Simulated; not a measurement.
**Li3VO4 (Pmn2_1): V_i (7-fold void), q = +1**

One charge state (+1) of a self-interstitial in Li3VO4 (Pmn2_1), run in a cell of 64 host atoms with 1 V put in.

Program: an electronic-structure code. Level of theory: plane-wave PAW DFT, PBEsol; relaxation and single points of a defect supercell at fixed charge in a uniform background. Results are calculated unless marked as measured.

## (1) Set-up

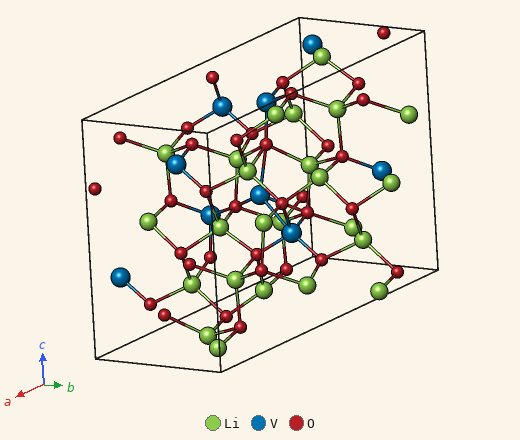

The cell as given, from a free direction (lithium green, vanadium blue, oxygen red). Bonds to atoms that aren't drawn are left out. Some periodic images of atoms are drawn too.

The cell holds 65 atoms: 24 Li, 9 V and 32 O. Cell: a = 9.648 Å, b = 9.648 Å, c = 9.648 Å, α = 98.7°, β = 111.7°, γ = 118.7°. It derives from Li3VO4 (space group Pmn2_1). Nearest the centre at fractional (0.656, 0.388, 0.268): V65 at 0.00 Å, O37 at 2.05 Å, Li4 at 2.06 Å, Li15 at 2.06 Å, O47 at 2.07 Å, O51 at 2.07 Å, Li23 at 2.08 Å, V28 at 2.27 Å. The cell carries charge +1.

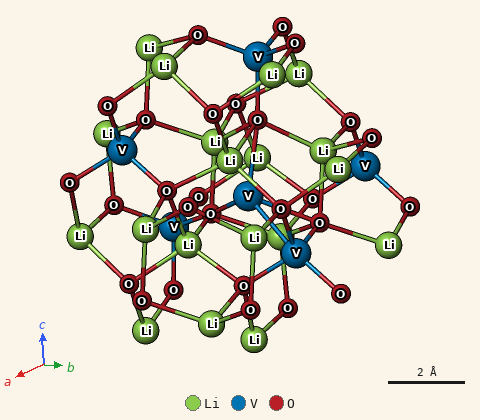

The atoms within 5 Å of the centre.

The host's dielectric constants go in as inputs: (3.25, 3.13, 3.33) for the electrons alone, (6.65, 6.29, 7.70) with the ions, from a response run on this crystal (DFPT, PBEsol) at that run's own cell.

The cell's shortest repeat is 9.6 Å.

## (2) Geometry, PBEsol

Each atom starts 0.05 Å or so off its site in a random direction: a symmetric start keeps its symmetry, and would miss off-centre moves and Jahn–Teller distortions. Forces are taken at one point at (¼, ¼, ¼). The cell holds 1 electron fewer than the neutral one, with a uniform background that keeps it neutral on the whole.

Input file qp1.relax/input.yaml:

```yaml
crystal:
  lattice:
    - [-6.28601216, 5.41796067, 4.92165736]
    - [6.28601216, -5.41796067, 4.92165736]
    - [6.28601216, 5.41796067, -4.92165736]
  atoms:
    - { symbol: Li, position: [0.33914451, 0.12883353, 0.45779915] }
    - { symbol: Li, position: [0.33914451, 0.62883353, 0.95779915] }
    - { symbol: Li, position: [0.83914451, 0.12883353, 0.95779915] }
    - { symbol: Li, position: [0.83914451, 0.62883353, 0.45779915] }
    - { symbol: Li, position: [0.42103438, 0.38134536, 0.29220085] }
    - { symbol: Li, position: [0.42103438, 0.88134536, 0.79220085] }
    - { symbol: Li, position: [0.92103438, 0.38134536, 0.79220085] }
    - { symbol: Li, position: [0.92103438, 0.88134536, 0.29220085] }
    - { symbol: Li, position: [0.42103438, 0.12883353, 0.03968902] }
    - { symbol: Li, position: [0.42103438, 0.62883353, 0.53968902] }
    - { symbol: Li, position: [0.92103438, 0.12883353, 0.53968902] }
    - { symbol: Li, position: [0.92103438, 0.62883353, 0.03968902] }
    - { symbol: Li, position: [0.33914451, 0.38134536, 0.71031098] }
    - { symbol: Li, position: [0.33914451, 0.88134536, 0.21031098] }
    - { symbol: Li, position: [0.83914451, 0.38134536, 0.21031098] }
    - { symbol: Li, position: [0.83914451, 0.88134536, 0.71031098] }
    - { symbol: Li, position: [0.08861835, 0.25533765, 0.33328069] }
    - { symbol: Li, position: [0.08861835, 0.75533765, 0.83328069] }
    - { symbol: Li, position: [0.58861835, 0.25533765, 0.83328069] }
    - { symbol: Li, position: [0.58861835, 0.75533765, 0.33328069] }
    - { symbol: Li, position: [0.17205696, 0.25533765, 0.91671931] }
    - { symbol: Li, position: [0.17205696, 0.75533765, 0.41671931] }
    - { symbol: Li, position: [0.67205696, 0.25533765, 0.41671931] }
    - { symbol: Li, position: [0.67205696, 0.75533765, 0.91671931] }
    - { symbol: V, position: [0.08546854, 0.00052658, 0.08494196] }
    - { symbol: V, position: [0.08546854, 0.50052658, 0.58494196] }
    - { symbol: V, position: [0.58546854, 0.00052658, 0.58494196] }
    - { symbol: V, position: [0.58546854, 0.50052658, 0.08494196] }
    - { symbol: V, position: [0.16558462, 0.00052658, 0.66505804] }
    - { symbol: V, position: [0.16558462, 0.50052658, 0.16505804] }
    - { symbol: V, position: [0.66558462, 0.00052658, 0.16505804] }
    - { symbol: V, position: [0.66558462, 0.50052658, 0.66505804] }
    - { symbol: O, position: [0.21519257, 0.1676592, 0.27234663] }
    - { symbol: O, position: [0.21519257, 0.6676592, 0.77234663] }
    - { symbol: O, position: [0.71519257, 0.1676592, 0.77234663] }
    - { symbol: O, position: [0.71519257, 0.6676592, 0.27234663] }
    - { symbol: O, position: [0.41314872, 0.32682811, 0.08632061] }
    - { symbol: O, position: [0.41314872, 0.82682811, 0.58632061] }
    - { symbol: O, position: [0.91314872, 0.32682811, 0.58632061] }
    - { symbol: O, position: [0.91314872, 0.82682811, 0.08632061] }
    - { symbol: O, position: [0.21519257, 0.44284594, 0.54753337] }
    - { symbol: O, position: [0.21519257, 0.94284594, 0.04753337] }
    - { symbol: O, position: [0.71519257, 0.44284594, 0.04753337] }
    - { symbol: O, position: [0.71519257, 0.94284594, 0.54753337] }
    - { symbol: O, position: [0.14531257, 0.44284594, 0.97765337] }
    - { symbol: O, position: [0.14531257, 0.94284594, 0.47765337] }
    - { symbol: O, position: [0.64531257, 0.44284594, 0.47765337] }
    - { symbol: O, position: [0.64531257, 0.94284594, 0.97765337] }
    - { symbol: O, position: [0.14531257, 0.1676592, 0.70246663] }
    - { symbol: O, position: [0.14531257, 0.6676592, 0.20246663] }
    - { symbol: O, position: [0.64531257, 0.1676592, 0.20246663] }
    - { symbol: O, position: [0.64531257, 0.6676592, 0.70246663] }
    - { symbol: O, position: [0.37002561, 0.05452162, 0.81550399] }
    - { symbol: O, position: [0.37002561, 0.55452162, 0.31550399] }
    - { symbol: O, position: [0.87002561, 0.05452162, 0.31550399] }
    - { symbol: O, position: [0.87002561, 0.55452162, 0.81550399] }
    - { symbol: O, position: [0.48901763, 0.05452162, 0.43449601] }
    - { symbol: O, position: [0.48901763, 0.55452162, 0.93449601] }
    - { symbol: O, position: [0.98901763, 0.05452162, 0.93449601] }
    - { symbol: O, position: [0.98901763, 0.55452162, 0.43449601] }
    - { symbol: O, position: [0.49050749, 0.32682811, 0.66367939] }
    - { symbol: O, position: [0.49050749, 0.82682811, 0.16367939] }
    - { symbol: O, position: [0.99050749, 0.32682811, 0.16367939] }
    - { symbol: O, position: [0.99050749, 0.82682811, 0.66367939] }
  supercell: [1, 1, 1]
  defects:
    - { interstitial: { symbol: V, position: [0.655866, 0.388351, 0.267515] } }
total_charge: 1
basis:
  ecutwfc: 420
  xc_grid: 2
hamiltonian:
  xc: pbesol
kpoints:
  mp_grid: { grid: [1, 1, 1], shift: [0.25, 0.25, 0.25] }
scf:
  occupations: { method: fixed }
  max_iter: 80
output:
  forces: true
  charged_corrections: { epsilon: [3.25, 3.13, 3.33], static_epsilon: [6.65, 6.29, 7.7] }
relax:
  f_tol: 0.02
  max_steps: 80
  random_displacement: { amplitude: 0.05, seed: 4100 }
checkpoint:
  write: "../qp1.relax.run"
  compress: false
  write_wavefunctions: true
  write_every: 100000
```

On the command line:

```bash
$ dft run input.yaml --threads 4 --pin off --max-ram 7536MiB --backend cpu --events-out ev --progress --plain --runs-dir out
```

Numbers of over 12 decimals in the logs are rounded to 6 here.

What it wrote:

```text
[... repeated set-up lines and file paths are left out, and long positions are rounded to six places ...]
Engine: dft, aarch64-unknown-linux-gnu
Pseudopotentials: kind: paw
Pseudopotential: Li, paw, valence charge 3, recommended cutoff 420 eV (normal), Li.paw
Pseudopotential: V, paw, valence charge 13, recommended cutoff 420 eV (normal), V.paw
Pseudopotential: O, paw, valence charge 6, recommended cutoff 420 eV (normal), O.paw
Functional definition: PBEsol
  exchange = pbesol_x
  correlation = pbesol_c
Crystal: 65 atoms, lattice volume = 670.475 Å³
Basis set: ecut = 420 eV, 13091 PW (Γ), exchange–correlation on 144×144×144 points (8 copies of the dense FFT grid, shifted against one another)
Bands: 255, of which v1, the nominal top of the filled ones, is band 190 counted from 1 (189 counted from 0)
Symmetry: 1 space group operations
k-points: 1
Non-local potential: Li, projectors of the file, l = 0: 3, l = 1: 2, l = 2: 1
Non-local potential: V, projectors of the file, l = 0: 3, l = 1: 2, l = 2: 3, l = 3: 1
Non-local potential: O, projectors of the file, l = 0: 2, l = 1: 2, l = 2: 1
PAW form: soft (Blöchl's): semilocal exchange-correlation on the pseudo side does not see the compensation charge
PAW frozen core: V, regenerated for the run's functional, and the local potential with it (the file was generated under x = pbe(κ = 0.804, μ = 0.219515), c = pbe(β = 0.066725))
PAW frozen core: O, regenerated for the run's functional, and the local potential with it (the file was generated under x = pbe(κ = 0.804, μ = 0.219515), c = pbe(β = 0.066725))
PAW one-centre angular grid: Li, 110 points (default); XC on 64 Gauss nodes
PAW one-centre angular grid: V, 590 points (default); XC on 64 Gauss nodes
PAW one-centre angular grid: O, 110 points (default); XC on 64 Gauss nodes
Initial density: superposition of atomic densities (neutral atoms scaled as one to the charged cell's electrons: chi_scale 0, normalization atom), corrected by the library's trained network
Initial wavefunctions: pseudopotential atomic-orbital guess
Functional: x = pbesol(κ = 0.804, μ = 0.123457), c = pbesol(β = 0.046)
SCF iter   1: F=—  HF=-48858.185766 eV  |F-HF|=—  |Δ(HF+E_count)|=         —  Δρ=2.42e-2  dr2=5.47e0  ethr=1.77e-3  ⟨swp⟩=5.0  Hψ=694  notcnv=0  defer=62
preconditioner: auto → Resta (q_TF=auto, 2.482 Å⁻¹)  ε∞=5.1  [insulator: Δε(μ)=0.175 eV  Ē_g=11.446 eV  n_scr=170 (ndim 8)  ℏωp=23.1 eV  f_vac=0.041  ε∞_Penn≈5.1]
SCF iter   2: F=—  HF=-48858.395590 eV  |F-HF|=—  |Δ(HF+E_count)|=   2.10e-1  Δρ=3.81e-2  dr2=1.26e1  ethr=1.44e-3  ⟨swp⟩=3.0  Hψ=453  notcnv=0  defer=59  recentre
SCF iter   3: F=—  HF=-48857.622624 eV  |F-HF|=—  |Δ(HF+E_count)|=   7.73e-1  Δρ=1.42e-2  dr2=1.61e0  ethr=1.44e-3  ⟨swp⟩=2.0  Hψ=399  notcnv=0  defer=62
SCF iter   4: F=—  HF=-48857.476150 eV  |F-HF|=—  |Δ(HF+E_count)|=   1.46e-1  Δρ=7.14e-3  dr2=2.86e-1  ethr=4.23e-4  ⟨swp⟩=2.0  Hψ=267  notcnv=0  defer=63
SCF iter   5: F=—  HF=-48857.543195 eV  |F-HF|=—  |Δ(HF+E_count)|=   6.70e-2  Δρ=2.02e-2  dr2=1.14e0  ethr=7.53e-5  ⟨swp⟩=4.0  Hψ=384  notcnv=0  defer=63  recentre
SCF iter   6: F=—  HF=-48857.451519 eV  |F-HF|=—  |Δ(HF+E_count)|=   9.17e-2  Δρ=8.35e-3  dr2=2.08e-1  ethr=7.53e-5  ⟨swp⟩=2.0  Hψ=265  notcnv=0  defer=63
SCF iter   7: F=—  HF=-48857.475541 eV  |F-HF|=—  |Δ(HF+E_count)|=   2.40e-2  Δρ=1.98e-2  dr2=1.23e0  ethr=5.47e-5  ⟨swp⟩=3.0  Hψ=201  notcnv=0  defer=63  recentre
SCF iter   8: F=—  HF=-48857.446554 eV  |F-HF|=—  |Δ(HF+E_count)|=   2.90e-2  Δρ=5.92e-3  dr2=1.06e-1  ethr=5.47e-5  ⟨swp⟩=3.0  Hψ=201  notcnv=0  defer=63
SCF iter   9: F=—  HF=-48857.444120 eV  |F-HF|=—  |Δ(HF+E_count)|=   2.43e-3  Δρ=5.31e-3  dr2=8.41e-2  ethr=2.78e-5  ⟨swp⟩=2.0  Hψ=198  notcnv=0  defer=63
SCF iter  10: F=—  HF=-48857.440837 eV  |F-HF|=—  |Δ(HF+E_count)|=   3.28e-3  Δρ=6.13e-3  dr2=1.09e-1  ethr=2.21e-5  ⟨swp⟩=2.0  Hψ=199  notcnv=0  defer=63
SCF iter  11: F=—  HF=-48857.443238 eV  |F-HF|=—  |Δ(HF+E_count)|=   2.40e-3  Δρ=9.56e-3  dr2=2.53e-1  ethr=2.21e-5  ⟨swp⟩=2.0  Hψ=200  notcnv=0  defer=62  recentre
SCF iter  12: F=—  HF=-48857.438353 eV  |F-HF|=—  |Δ(HF+E_count)|=   4.88e-3  Δρ=1.16e-3  dr2=3.96e-3  ethr=2.21e-5  ⟨swp⟩=2.0  Hψ=198  notcnv=0  defer=60
SCF iter  13: F=—  HF=-48857.438073 eV  |F-HF|=—  |Δ(HF+E_count)|=   2.80e-4  Δρ=1.27e-3  dr2=4.35e-3  ethr=1.04e-6  ⟨swp⟩=1.0  Hψ=255  notcnv=0  defer=60
SCF iter  14: F=—  HF=-48857.438017 eV  |F-HF|=—  |Δ(HF+E_count)|=   5.58e-5  Δρ=4.29e-4  dr2=5.37e-4  ethr=1.04e-6  ⟨swp⟩=1.0  Hψ=196  notcnv=0  defer=60
SCF iter  15: F=—  HF=-48857.438009 eV  |F-HF|=—  |Δ(HF+E_count)|=   7.57e-6  Δρ=1.41e-4  dr2=7.90e-5  ethr=1.41e-7  ⟨swp⟩=2.0  Hψ=197  notcnv=0  defer=60
SCF iter  16: F=-48857.438006 eV  HF=-48857.438007 eV  |F-HF|=1.68e-6  |Δ(HF+E_count)|=   2.05e-6  Δρ=3.48e-5  dr2=6.53e-6  ethr=2.63e-9  ⟨swp⟩=3.0  Hψ=705  notcnv=0
SCF 1 converged in 16 iterations: F = -48857.438006 eV  dr2 = 6.53e-6
  greatest PAW one-centre occupation: 1.000 electrons in one spin orbital (limit 2), on the Li atom at site 14 (counted from 0), in its partial waves of l = 0
relax step   1: F+E_penalty+E_count = -48857.43800557 eV  Δ(F+E_penalty+E_count) = +0.000e0 eV  max|allowed force component| = 3.754e0 eV/Å  Δτ_max = 0.0000 Å  (16 SCF iters, dr2 threshold 1.00e-5 eV, accepted)
[... the SCF cycles and remarks between the steps are left out from here to the last step ...]
relax step   2: F+E_penalty+E_count = -48860.19260469 eV  Δ(F+E_penalty+E_count) = -2.755e0 eV  max|allowed force component| = 2.131e0 eV/Å  Δτ_max = 0.1579 Å  (18 SCF iters, dr2 threshold 1.00e-4 eV, accepted)
relax step   3: F+E_penalty+E_count = -48861.40916568 eV  Δ(F+E_penalty+E_count) = -1.217e0 eV  max|allowed force component| = 1.163e0 eV/Å  Δτ_max = 0.2000 Å  (20 SCF iters, dr2 threshold 1.00e-4 eV, accepted)
relax step   4: F+E_penalty+E_count = -48861.59489262 eV  Δ(F+E_penalty+E_count) = -1.857e-1 eV  max|allowed force component| = 2.895e0 eV/Å  Δτ_max = 0.2000 Å  (27 SCF iters, dr2 threshold 1.00e-4 eV, accepted)
relax step   5: F+E_penalty+E_count = -48861.80535464 eV  Δ(F+E_penalty+E_count) = -2.105e-1 eV  max|allowed force component| = 1.234e0 eV/Å  Δτ_max = 0.2000 Å  (27 SCF iters, dr2 threshold 1.00e-4 eV, accepted)
relax step   6: F+E_penalty+E_count = -48861.98002729 eV  Δ(F+E_penalty+E_count) = -1.747e-1 eV  max|allowed force component| = 1.843e-1 eV/Å  Δτ_max = 0.1818 Å  (19 SCF iters, dr2 threshold 1.00e-4 eV, accepted)
relax step   7: F+E_penalty+E_count = -48862.01117041 eV  Δ(F+E_penalty+E_count) = -3.114e-2 eV  max|allowed force component| = 1.866e-1 eV/Å  Δτ_max = 0.0781 Å  (17 SCF iters, dr2 threshold 2.12e-6 eV, accepted)
relax step   8: F+E_penalty+E_count = -48862.02714763 eV  Δ(F+E_penalty+E_count) = -1.598e-2 eV  max|allowed force component| = 1.909e-1 eV/Å  Δτ_max = 0.1842 Å  (20 SCF iters, dr2 threshold 2.18e-6 eV, accepted)
relax step   9: F+E_penalty+E_count = -48862.04167497 eV  Δ(F+E_penalty+E_count) = -1.453e-2 eV  max|allowed force component| = 7.007e-2 eV/Å  Δτ_max = 0.0301 Å  (14 SCF iters, dr2 threshold 3.64e-5 eV, accepted)
relax step  10: F+E_penalty+E_count = -48862.04380236 eV  Δ(F+E_penalty+E_count) = -2.127e-3 eV  max|allowed force component| = 4.255e-2 eV/Å  Δτ_max = 0.0317 Å  (17 SCF iters, dr2 threshold 6.61e-7 eV, accepted)
SCF iter   1: F=—  HF=-48862.045798 eV  |F-HF|=—  |Δ(HF+E_count)|=         —  Δρ=3.21e-3  dr2=3.86e-2  ethr=7.98e-5  ⟨swp⟩=4.0  Hψ=321  notcnv=0  defer=63
SCF iter   2: F=—  HF=-48862.098396 eV  |F-HF|=—  |Δ(HF+E_count)|=   5.26e-2  Δρ=1.27e-2  dr2=7.36e-1  ethr=1.02e-5  ⟨swp⟩=2.0  Hψ=447  notcnv=0  defer=63  recentre
SCF iter   3: F=—  HF=-48862.045750 eV  |F-HF|=—  |Δ(HF+E_count)|=   5.26e-2  Δρ=3.67e-3  dr2=4.85e-2  ethr=1.02e-5  ⟨swp⟩=3.0  Hψ=381  notcnv=0  defer=63
SCF iter   4: F=—  HF=-48862.047121 eV  |F-HF|=—  |Δ(HF+E_count)|=   1.37e-3  Δρ=5.58e-3  dr2=1.19e-1  ethr=1.02e-5  ⟨swp⟩=2.0  Hψ=198  notcnv=0  defer=63  recentre
SCF iter   5: F=—  HF=-48862.045337 eV  |F-HF|=—  |Δ(HF+E_count)|=   1.78e-3  Δρ=2.05e-3  dr2=1.65e-2  ethr=1.02e-5  ⟨swp⟩=2.0  Hψ=197  notcnv=0  defer=62
SCF iter   6: F=—  HF=-48862.045729 eV  |F-HF|=—  |Δ(HF+E_count)|=   3.92e-4  Δρ=3.48e-3  dr2=4.26e-2  ethr=4.34e-6  ⟨swp⟩=2.0  Hψ=198  notcnv=0  defer=61  recentre
SCF iter   7: F=—  HF=-48862.045033 eV  |F-HF|=—  |Δ(HF+E_count)|=   6.96e-4  Δρ=9.06e-4  dr2=3.16e-3  ethr=4.34e-6  ⟨swp⟩=2.0  Hψ=197  notcnv=0  defer=61
SCF iter   8: F=—  HF=-48862.045068 eV  |F-HF|=—  |Δ(HF+E_count)|=   3.51e-5  Δρ=1.42e-3  dr2=7.44e-3  ethr=8.33e-7  ⟨swp⟩=2.0  Hψ=325  notcnv=0  defer=61  recentre
SCF iter   9: F=—  HF=-48862.044974 eV  |F-HF|=—  |Δ(HF+E_count)|=   9.35e-5  Δρ=5.26e-4  dr2=1.13e-3  ethr=8.33e-7  ⟨swp⟩=2.0  Hψ=195  notcnv=0  defer=61
SCF iter  10: F=—  HF=-48862.044929 eV  |F-HF|=—  |Δ(HF+E_count)|=   4.52e-5  Δρ=2.97e-4  dr2=3.47e-4  ethr=2.96e-7  ⟨swp⟩=2.0  Hψ=325  notcnv=0  defer=61
SCF iter  11: F=—  HF=-48862.044926 eV  |F-HF|=—  |Δ(HF+E_count)|=   3.08e-6  Δρ=3.42e-5  dr2=8.52e-6  ethr=9.12e-8  ⟨swp⟩=1.0  Hψ=194  notcnv=0  defer=61
SCF iter  12: F=—  HF=-48862.044632 eV  |F-HF|=—  |Δ(HF+E_count)|=   2.94e-4  Δρ=3.04e-5  dr2=3.91e-6  ethr=2.24e-9  ⟨swp⟩=1.0  Hψ=255  notcnv=0  defer=61
SCF iter  13: F=—  HF=-48862.044633 eV  |F-HF|=—  |Δ(HF+E_count)|=   3.74e-7  Δρ=1.76e-5  dr2=1.74e-6  ethr=1.03e-9  ⟨swp⟩=2.0  Hψ=196  notcnv=0  defer=61
SCF iter  14: F=—  HF=-48862.044633 eV  |F-HF|=—  |Δ(HF+E_count)|=   2.03e-7  Δρ=1.93e-5  dr2=2.41e-6  ethr=4.58e-10  ⟨swp⟩=2.0  Hψ=292  notcnv=0  defer=61
SCF iter  15: F=—  HF=-48862.044633 eV  |F-HF|=—  |Δ(HF+E_count)|=   1.91e-9  Δρ=7.32e-6  dr2=3.20e-7  ethr=4.58e-10  ⟨swp⟩=2.0  Hψ=196  notcnv=0  defer=61
SCF iter  16: F=—  HF=-48862.044633 eV  |F-HF|=—  |Δ(HF+E_count)|=   1.30e-8  Δρ=9.00e-6  dr2=3.98e-7  ethr=8.43e-11  ⟨swp⟩=2.0  Hψ=262  notcnv=0  defer=61
SCF iter  17: F=-48862.044633 eV  HF=-48862.044633 eV  |F-HF|=1.58e-8  |Δ(HF+E_count)|=  5.82e-11  Δρ=2.37e-6  dr2=3.91e-8  ethr=2.63e-11  ⟨swp⟩=1.0  Hψ=455  notcnv=0
SCF 11 converged in 17 iterations: F = -48862.044633 eV  dr2 = 3.91e-8
relax step  11: F+E_penalty+E_count = -48862.04463303 eV  Δ(F+E_penalty+E_count) = -8.307e-4 eV  max|allowed force component| = 1.207e-2 eV/Å  Δτ_max = 0.0159 Å  (17 SCF iters, accepted)
NSCF: frozen V_eff on 1 k-points
the band table was solved once a step of the walk had ended and its energy, with any forces and stress, was formed, with the checks that follow a solve (1057 applications of the Hamiltonian). They found nothing against the state; [...]
SCF converged after 17 iterations
Free energy (F): -48862.044633 eV
Harris-Foulkes:  -48862.044633 eV  (|F-HF|=1.58e-8)
Internal energy: -48862.044633 eV  (E = F + TS)
E sigma→0 (E₀):  -48862.044633 eV
Fermi energy:    7.112810 eV
--- Per-component energies (eV) ---
  E_band       = -5059.762722
  E_kinetic    = 9162.466415
  E_local      = -30709.677191  (includes V_loc(G=0)·N_el)
  E_nonlocal   = 320.530644
  E_hartree    = 12071.686200
  E_xc         = -3754.974323
  E_vxc        = -4809.916487  (∫ρ·V_xc dr)
  E_paw        = -15103.202982  (= ΣΔE_a)
  E_vpaw       = -3166.619164  (= ΣTr[D̂ρ^β])
  E_aug_tail   = 0.081265  (compensation charges beyond the density's cutoff)
  E_ewald      = -20851.430987
  E_core_change = 2.476325  (= ΣΔE_core)
  E_smearing   = -0.000000  (= −TS)
  E_closure    = -0.000000  (closes the sum)
  E_deformation_potential = 15.571745  (in the stress; not in F)
  Σ components = -48862.044633   (vs F -48862.044633, Δ=0.00e0)
--- Forces (eV/Å), atoms counted from 1 ---
  atom   1  Li     0.00124515    -0.00057701    -0.00144013
  atom   2  Li     0.00009183     0.00138839     0.00004077
  [... 1 atom left out ...]
  atom   4  Li     0.00404614    -0.00221373     0.00227852
  atom   5  Li     0.00106236     0.00170411    -0.00436946
  [... 3 atoms left out ...]
  atom   9  Li    -0.00104736    -0.00103745    -0.00078715
  [... 5 atoms left out ...]
  atom  15  Li    -0.00201016    -0.00023889    -0.00093478
  [... 7 atoms left out ...]
  atom  23  Li     0.00107584    -0.00178082     0.00008915
  [... 4 atoms left out ...]
  atom  28  V     -0.00029505     0.01026705    -0.00120640
  [... 8 atoms left out ...]
  atom  37  O     -0.00120315     0.00452884     0.00165073
  [... 9 atoms left out ...]
  atom  47  O      0.00250614     0.00032323    -0.00165401
  [... 3 atoms left out ...]
  atom  51  O     -0.00015893     0.00011882     0.00152823
  [... 13 atoms left out ...]
  atom  65  V     -0.00061677    -0.00460076     0.00505126
  max |Σ_I F_I| component: 6.22e-5 eV/Å
--- Charged-cell corrections in eV (Makov–Payne, q = +1.000 e, ε = [6.650, 6.290, 7.700]) ---
  F (periodic)     = -48862.044633  (uncorrected; the corrections below are reported, never added to it)
  E_corr1          = +0.345639  (monopole, q²α_M/2ε̄L, of the cell on which ε is isotropic)
  F Makov-Payne    = -48861.698994  (F + E_corr1; no measured alignment; for a localised charge, not one spread in a band: unchecked)
  no potential alignment in this run, which stands beside a crystal: run the host's input off dft write-host-input, and read the two finished runs by dft place-levels (neither reads a slab, a wire or a sheet, whose cell leaves a vacuum)
--- Band table (eV) ---
  k-point 0: bands = ["-59.3789", "-59.3788", "-59.3312", "-59.3133", [... 247 left out ...] "13.8855", "13.9437", "13.9908", "14.0837"]
--- Relaxed structure (11 steps of the walk, 11 accepted, 0 SCFs on fresh bases) ---
  F+E_penalty+E_count = -48862.04463303 eV   max|allowed force component| = 1.207e-2 eV/Å
  atoms:
    - { symbol: Li, position: [0.327686, 0.117540, 0.457494] }
    - { symbol: Li, position: [0.339546, 0.635556, 0.950612] }
    [... 1 atom left out ...]
    - { symbol: Li, position: [0.924152, 0.715391, 0.477053] }
    - { symbol: Li, position: [0.395706, 0.364589, 0.288641] }
    [... 3 atoms left out ...]
    - { symbol: Li, position: [0.395558, 0.107023, 0.031362] }
    [... 5 atoms left out ...]
    - { symbol: Li, position: [0.924336, 0.447640, 0.208814] }
    [... 7 atoms left out ...]
    - { symbol: Li, position: [0.660445, 0.227154, 0.433469] }
    [... 4 atoms left out ...]
    - { symbol: V, position: [0.594249, 0.512198, 0.082021] }
    [... 8 atoms left out ...]
    - { symbol: O, position: [0.424617, 0.325422, 0.099345] }
    [... 9 atoms left out ...]
    - { symbol: O, position: [0.639346, 0.424518, 0.453754] }
    [... 3 atoms left out ...]
    - { symbol: O, position: [0.639278, 0.185743, 0.215062] }
    [... 13 atoms left out ...]
    - { symbol: V, position: [0.680107, 0.411310, 0.268977] }
```

The job ended after 2 min (4 threads of Arm Neoverse V2, shared host; peak memory 1.4 GiB).

(Continued in part 2 of 2.)

[Logs are printed without paths, hosts, clocks, repeated set-up lines and the standing remarks that a program may print on its own settings, such as how far it seeks lower states.]

[Hosts, paths, dates, database ids (printed as entryN), source tags and the programs' standing remarks are cut or masked in the printed files.]

[A defect's name tells the site on which it was built; relaxed atoms can leave that site.]

[For some hosts the program warned that the k-mesh of the response run may be too coarse for force constants and the static dielectric constant; such warnings are not shown here.]
